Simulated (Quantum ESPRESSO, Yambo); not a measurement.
Two runs on PbSe (Clausthalite).

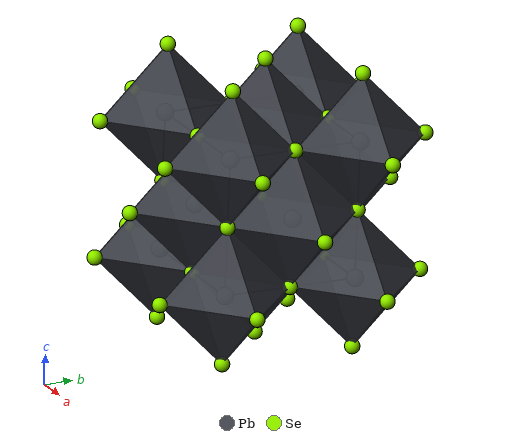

The structure (lead dark grey, selenium green). Some periodic images of atoms are drawn too.

Symmetry: Fm-3m, No. 225, cubic system. Conventional cell: a = 6.121 Å, b = 6.121 Å, c = 6.121 Å, α = 90.00°, β = 90.00°, γ = 90.00°. Nearest to Pb lie 6 Se at 3.06 Å. Se has 6 Pb at 3.06 Å nearest. Farther neighbours and most contacts between anions are not listed.

```xyz
2
Lattice="0.0000 3.0607 3.0607 3.0606 0.0000 3.0606 3.0606 3.0607 0.0000" Properties=species:S:1:pos:R:3 pbc="T T T"
Pb    0.0000    0.0000    0.0000
Se    3.0606    3.0606    3.0606
```

The cell and positions come from the Crystallography Open Database and are kept as given unless a step says otherwise. Spin-orbit coupling is left out unless a run names it.

The first (Yambo, G0W0 on PBE, norm-conserving files, 4×4×4 mesh, 173 bands, screening to 210.9 eV, Godby-Needs plasmon pole) moved the gap on the mesh from 0.30 eV to 0.38 eV.

**Question.** What gap does the second give (Yambo, one-shot COHSEX on PBE, norm-conserving files, 4×4×4 mesh, 173 bands, screening to 210.9 eV, static)?

0.93 eV, that is +0.55 eV from the first. The static limit lacks the factor Z and usually overshoots.

In the one-shot COHSEX run levels were corrected at 2 k points alone, so a gap called «on the mesh» is the least over those, and an edge elsewhere would be missed.

The 4×4×4 mesh is coarse for this cell, which bears on the long-range parts of exchange and screening.

Wall times in the study that this comes from, which may hold more runs than are used here (PBE, PbSe, 2 atoms, cutoff 104 Ry), all on 8 MPI ranks of Arm Neoverse V2, shared host:

| program | run | k-mesh | bands | wall time |
| --- | --- | --- | --- | --- |
| Quantum ESPRESSO's pw.x | SCF | 6×6×6 | – | 9.7 s |
| Quantum ESPRESSO's pw.x | states at fixed density | 4×4×4 | 391 | 56 s |

Each time is that of one step. Some steps read the files of earlier runs, which need not all be listed here.

[Paths, hosts, dates, memory and timing lines, banners, echoed tables and standing remarks are left out of the program output.]

[Logs are printed without paths, hosts, clocks, repeated set-up lines and the standing remarks that a program may print on its own settings, such as how far it seeks lower states.]

[Runs of the session that timed out or met a known fault of the program may be left out.]

[Hosts, paths, dates, database ids (printed as entryN), source tags and the programs' standing remarks are cut or masked in the printed files.]

[This study's Quantum ESPRESSO runs used version 7.5.]
